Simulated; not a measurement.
# Charge state 0 of V_C in C (Fd-3m), part 2 of 2

How does the lattice of C (Fd-3m) respond to V_C at charge 0, and which states lie at the filling edge? The model is a cell of 128 host atoms with 1 C taken out.

Plane-wave PAW DFT, PBEsol; relaxation and single points of a defect supercell.

So far: Starting point; Geometry, PBEsol.

## Step 3: Single point

Level of this step: plane-wave PAW DFT, PBEsol; single point of a neutral defect supercell on the structure relaxed with PBEsol; PAW set soft_1.

The relaxed structure is kept and the sampling changed to a 2×2×2 shifted mesh. This run also reports how far each state near the gap is spread.

The sampling is now a 2×2×2 shifted mesh.

Input file q0.point/input.yaml:

```yaml
crystal:
  checkpoint: "../q0.relax.run"
  host: checkpoint
basis:
  ecutwfc: 420
  xc_grid: 2
hamiltonian:
  xc: pbesol
  pseudopotentials: { kind: paw, paw: { folder: soft_1 }, xc_functional: pbe }
kpoints:
  mp_grid: { grid: [2, 2, 2], shift: [0.5, 0.5, 0.5] }
scf:
  occupations: { method: fermi_dirac, width: 0.01 }
  max_iter: 100
output:
  forces: true
  eigenvalues: true
  charged_corrections:
    epsilon: 5.87
    static_epsilon: 5.87
    defect_position: [0.5, 0.5, 0.5]
  eigenstates: { localisation: true }
  populations: true
  band_densities: [{ bands: [v1, v1] }, { bands: [c1, c1] }]
  write_density: true
  write_potential: true
  volumetric_format: npy
checkpoint:
  read: "../q0.relax.run"
  write: "../q0.point.run"
  compress: false
  write_wavefunctions: false
  write_every: 100000
```

The run is started by

```bash
$ dft run input.yaml --threads 8 --pin off --max-ram 15073MiB --backend cpu --events-out ev --progress --plain --runs-dir out
```

Numbers of over 12 decimals in the logs are rounded to 6 here.

What it wrote:

```text
[...]
Warning: the atoms were moved onto the symmetric positions of the space group found under crystal.symmetry.tolerance 1.0e-5 (fractional; [...]
Warning: checkpoint.read: the run can stay near the saved state's solution: 76 site(s) moved relative to the saved geometry (max |Δs| = 4.856e-6 fractional); [...]
crystal.checkpoint: the structure is that of <dir>, a `relax` run, at its step 7: its result, under pbesol at a charge of 0 e; 127 atoms read, 0 with a starting moment; crystal.structure_sha256 for this input is
[...]
Crystal: 127 atoms, lattice volume = 718.100 Å³
Basis set: ecut = 420 eV, 14163 PW (Γ), exchange–correlation on 144×144×144 points (8 copies of the dense FFT grid, shifted against one another)
Bands: 381, of which v1, the nominal top of the filled ones, is band 254 counted from 1 (253 counted from 0)
Symmetry: 2 space group operations
[...]
k-points: 3 of 8 (time reversal used)
[...]
iter 1 solved again at ethr=8.15e-5 eV; its pass at ethr=3.10e-3 eV (dr2=4.14e-1 eV) is discarded
[...]
SCF iter   7: F=-31320.031162 eV  HF=-31320.031162 eV  |F-HF|=2.03e-9  |Δ(HF+E_count)|=   3.70e-8  Δρ=9.05e-7  dr2=5.68e-9  ethr=1.97e-11  ⟨swp⟩=19.3  Hψ=8406  notcnv=0
SCF 1 converged in 7 iterations: F = -31320.031162 eV  dr2 = 5.68e-9
[...]
SCF converged after 7 iterations
Free energy (F): -31320.031162 eV
[...]
Internal energy: -31320.031160 eV  (E = F + TS)
E sigma→0 (E₀):  -31320.031161 eV
Entropy (-TS):   -0.000003 eV (-0.000 meV/atom)
Fermi energy:    14.765661 eV
[...]
--- Forces (eV/Å), atoms counted from 1 ---
  atom   1  C      0.03747741     0.03204796     0.03747741
  atom   2  C     -0.03097049    -0.03924464    -0.03097049
  [... 51 atoms left out ...]
  atom  54  C      0.19616268     0.25365484     0.18973215
  atom  55  C      0.19029208    -0.20552242    -0.12855018
  [... 21 atoms left out ...]
  atom  77  C      0.04058628     0.06242620     0.04058628
  atom  78  C     -0.28465221    -0.14138404    -0.28465221
  atom  79  C      0.01378477    -0.07774956     0.05886584
  [... 4 atoms left out ...]
  atom  84  C      0.18973215     0.25365484     0.19616268
  atom  85  C      0.21967544    -0.43500316     0.21967544
  [... 6 atoms left out ...]
  atom  92  C     -0.01617611     0.05556032    -0.01617611
  [... 15 atoms left out ...]
  atom 108  C      0.05886584    -0.07774956     0.01378477
  [... 5 atoms left out ...]
  atom 114  C     -0.12855018    -0.20552242     0.19029208
  [... 13 atoms left out ...]
  max |Σ_I F_I| component: 9.23e-6 eV/Å
--- Band table (eV) ---
[...]
[... further k-points left out ...]
--- Löwdin populations: 127 sites ---
  site symbol       q [e]
     0      C      3.9872
     1      C      3.9866
  [... 51 atoms left out ...]
    53      C      4.0421
    54      C      3.9817
  [... 21 atoms left out ...]
    76      C      3.9818
    77      C      4.0291
    78      C      3.9772
  [... 4 atoms left out ...]
    83      C      4.0421
    84      C      4.0343
  [... 6 atoms left out ...]
    91      C      3.9815
  [... 15 atoms left out ...]
   107      C      3.9772
  [... 5 atoms left out ...]
   113      C      3.9817
  [... 13 atoms left out ...]
  spilling = 0.003385 (of n_electrons = 508.000000)
--- Band densities, each state counted as filled ---
  window                                       electrons  max residual (eV)  cut levels
  bands: [v1, v1]                               2.000000             1.6e-9           0
  bands: [c1, c1]                               2.000000             4.6e-4           0
```

Run time: 83 s. Hardware: 8 threads of Arm Neoverse N1, shared host; peak memory 4.1 GiB.

The column dr2 measures how far the density is from self-consistency, as an energy; F and HF (Harris–Foulkes) agree once it is small.

Under PBEsol at a 2×2×2 shifted mesh the largest force component on this structure is 0.44 eV/Å, so it isn't at rest in these settings.

States next to the filling edge at the first k-point, on the run's own zero (eigenstates.tsv). The participation number counts the atoms that a state is spread over, of 127; bands count from 0.

| spin | band | energy (eV) | occupation | participation | largest share on | share |
| --- | --- | --- | --- | --- | --- | --- |
| both | 248 | 11.998 | 2.00 | 114.8 | C4 | 0.01 |
| both | 249 | 12.040 | 2.00 | 112.8 | C59 | 0.01 |
| both | 250 | 12.473 | 2.00 | 115.0 | C85 | 0.02 |
| both | 251 | 12.924 | 2.00 | 114.0 | C54 | 0.02 |
| both | 252 | 12.946 | 2.00 | 112.6 | C78 | 0.02 |
| both | 253 | 14.659 | 2.00 | 8.6 | C85 | 0.28 |
| both | 254 | 15.072 | 0.00 | 5.7 | C78 | 0.37 |
| both | 255 | 15.235 | 0.00 | 5.9 | C54 | 0.29 |
| both | 256 | 17.917 | 0.00 | 117.7 | C118 | 0.01 |
| both | 257 | 17.948 | 0.00 | 117.9 | C43 | 0.01 |
| both | 258 | 17.967 | 0.00 | 117.5 | C126 | 0.01 |

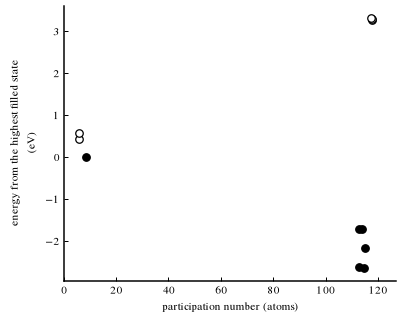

States next to the filling edge at the first k-point: energy against spread. Filled marks are occupied, open marks empty.

Under PBEsol at the first k-point of a 2×2×2 shifted mesh, the highest filled state is spread over 9 of 127 atoms, and the lowest empty one, 0.41 eV above it, is spread over 6 of 127 atoms.

Valence electrons by atom (Löwdin), nearest atoms first, with the excess over far atoms of the same element, which can also hold differences between inequivalent host sites (the log counts sites from 0):

| atom | distance from the centre (Å) | electrons | excess |
| --- | --- | --- | --- |
| C78 | 1.62 | 4.029 | 0.043 |
| C85 | 1.64 | 4.034 | 0.048 |
| C54 | 1.65 | 4.042 | 0.056 |
| C84 | 1.65 | 4.042 | 0.056 |
| C92 | 2.45 | 3.981 | -0.005 |
| C55 | 2.45 | 3.982 | -0.005 |
| C77 | 2.45 | 3.982 | -0.005 |
| C114 | 2.46 | 3.982 | -0.005 |

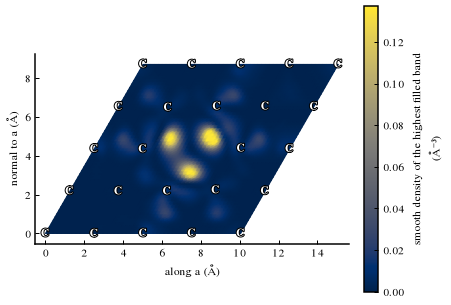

Smooth density of the highest filled band in the ac plane at fractional y = 0.500, through the centre, with atoms of C within 0.45 Å of it.

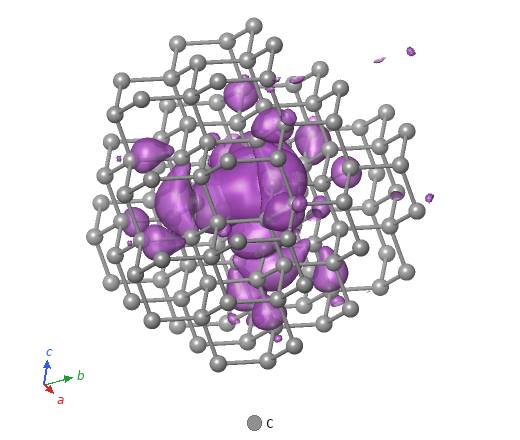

Surface of smooth density of the highest filled band = 0.011 Å⁻³, which holds about 70 % of the integral of its size. Atoms within 5.5 Å of the centre are drawn.

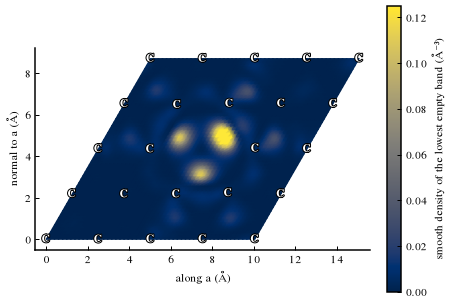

Smooth density of the lowest empty band in the ac plane at fractional y = 0.500, through the centre, with atoms of C within 0.45 Å of it.

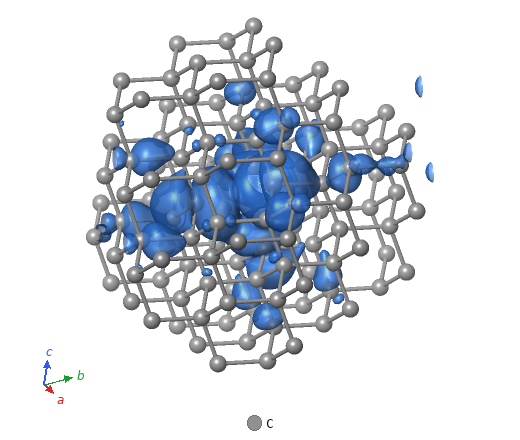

Surface of smooth density of the lowest empty band = 0.011 Å⁻³, which holds about 70 % of the integral of its size. Atoms within 5.5 Å of the centre are drawn.

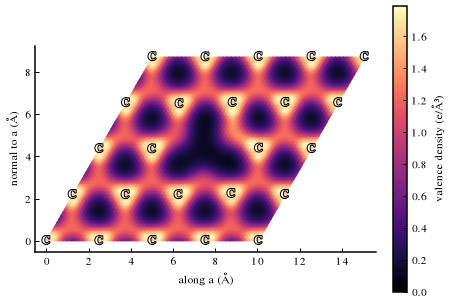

Valence density in the ac plane at fractional y = 0.500, through the centre, with atoms of C within 0.45 Å of it. It is the smooth field of the valence electrons, not physical close to the nuclei.

## Step 4: Outcome

```yaml
charge: 0
total_moment: none, the run has no spin polarisation
energy_over_the_lowest_state_of_this_charge_uncorrected: 0.16 eV
energy_gained_in_the_first_finished_relaxation_of_this_state_as_set_up: 8.19 eV, from the randomly displaced start
largest_displacement_from_the_ideal_sites: 0.13 Å
atoms_nearest_to_the_centre: C 1.62, C 1.64, C 1.65, C 1.65, C 2.45, C 2.45, C 2.45, C 2.46, C 2.51, C 2.51, C 2.51, C 2.51 Å
highest_filled_state_at_the_first_k_point: spread over 9 of 127 atoms
lowest_empty_state_at_the_first_k_point: 0.41 eV above it, spread over 6 of 127 atoms
```

At charge 0 the cell relaxes by 8.19 eV from its start (a figure that depends in part on that start) in its first finished relaxation; after the last one (PBEsol) atoms stand up to 0.13 Å from the ideal sites; at the first k-point the highest filled state is spread over 9 of 127 atoms and the lowest empty one lies 0.41 eV above it. place-levels (PBEsol) holds charge 0 at 2 μB (lowest) and 0 μB (0.16 eV over the lowest), and puts (+1/0) at 0.77 eV and (0/−1) at 1.77 eV above the valence top, with a gap of 4.02 eV. Another run of this charge, with another spin or start, lies 0.16 eV lower under PBEsol at a 2×2×2 shifted mesh, a margin that sampling or further relaxation can turn. The energy fell by 8.188 eV from the randomly displaced start; against the sites as typed, C85 ends farthest off, by 0.13 Å, once the mean shift is taken out. What this leaves open: PBEsol makes the gap too small and tends to spread out bound carriers; force components of up to 0.44 eV/Å remain in a run at the final settings.

[Logs are printed without paths, hosts, clocks, repeated set-up lines and the standing remarks that a program may print on its own settings, such as how far it seeks lower states.]

[Hosts, paths, dates, database ids (printed as entryN), source tags and the programs' standing remarks are cut or masked in the printed files.]

[A defect's name tells the site on which it was built; relaxed atoms can leave that site.]

[For some hosts the program warned that the k-mesh of the response run may be too coarse for force constants and the static dielectric constant; such warnings are not shown here.]
